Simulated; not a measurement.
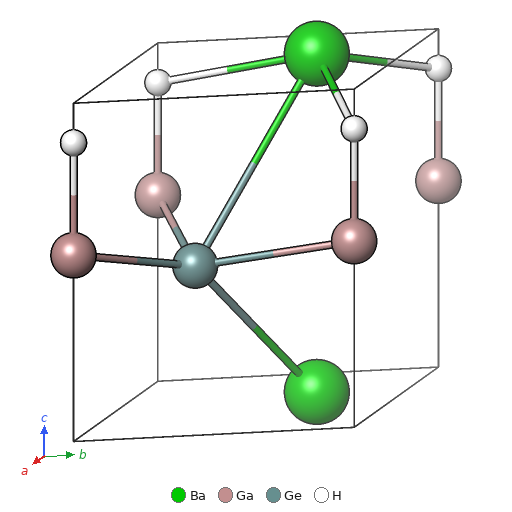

System: BaGaGeH, space group P3m1 (No. 156). The picture shows the cell.

The given structure:
```yaml
crystal:
  lattice:
    - [4.37580, 0.00000, 0.00000]
    - [-2.18790, 3.78955, 0.00000]
    - [0.00000, 0.00000, 5.26870]
  atoms:
    - { symbol: Ba, position: [0.33333, 0.66667, 0.00000] }
    - { symbol: Ga, position: [0.00000, 0.00000, 0.55060] }
    - { symbol: Ge, position: [0.66667, 0.33333, 0.44630] }
    - { symbol: H, position: [0.00000, 0.00000, 0.88300] }
```

Computed with an electronic-structure code: homogeneous strain of a crystal along one Voigt pattern with engineering shear, fractional coordinates fixed, by plane-wave density functional theory with PAW datasets, free energies less that of the undisturbed cell, pressure positive in compression; scalar-relativistic. Level: PBEsol, no spin polarisation.

wave cutoff 420 eV; k mesh 12×12×10; occupations Gaussian; smearing width 0.15 eV; k shift (0, 0, 0) (mesh steps); start as given; strain pattern (0, 1, 0, 0, 0, 0) (xx yy zz yz xz xy with engineering shear).

Predict the energy change, tensile stress summed over the strain pattern and pressure against strain. The strain takes the values −0.0200, −0.0150, −0.0100, −0.0050, 0.0000, 0.0050, 0.0100, 0.0150, 0.0175, 0.0200.

The energy falls towards negative values, so the start isn't a stationary minimum along this path. The energy change rises from −4.64 meV/atom at strain −0.0200 to 10.26 meV/atom at 0.0200. The tensile stress summed over the strain pattern rises from 0.551 GPa at strain −0.0200 to 4.683 GPa at 0.0200. The pressure falls from −1.779 GPa at strain −0.0200 to −3.536 GPa at 0.0200. The slope of stress against strain at the start, which at zero pressure is the clamped-ion constant C22, is 103 GPa.

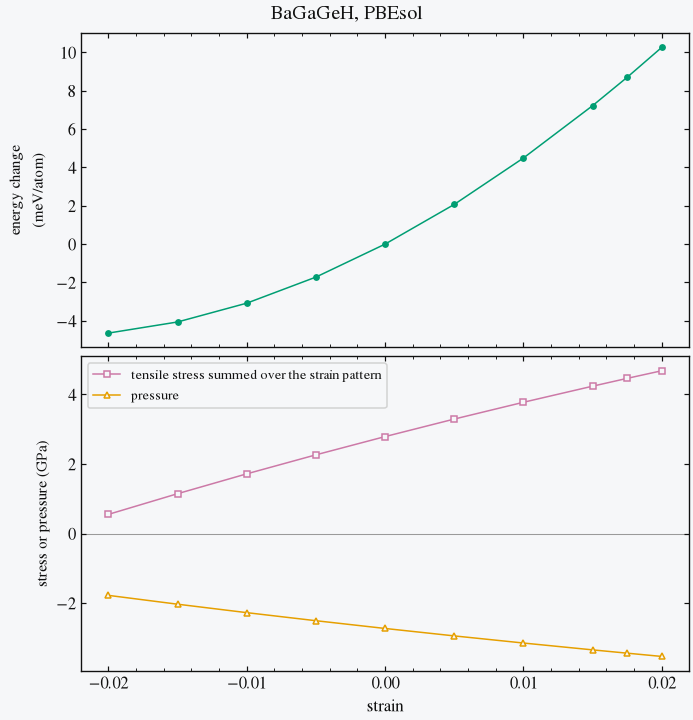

Note: reference crystal is not relaxed.

Timing: 10 of the runs behind this (PBEsol single point; inputs of 4 atoms) took 38 to 72 s of wall time each (median 70 s), on one thread of Arm Neoverse V2. Launch command: `dft run input.yaml --threads 1 --pin off --max-ram 2560MiB --backend cpu --events-out ev --progress --plain --runs-dir out`. The hosts were shared, so the times are rough. The program was a development build.
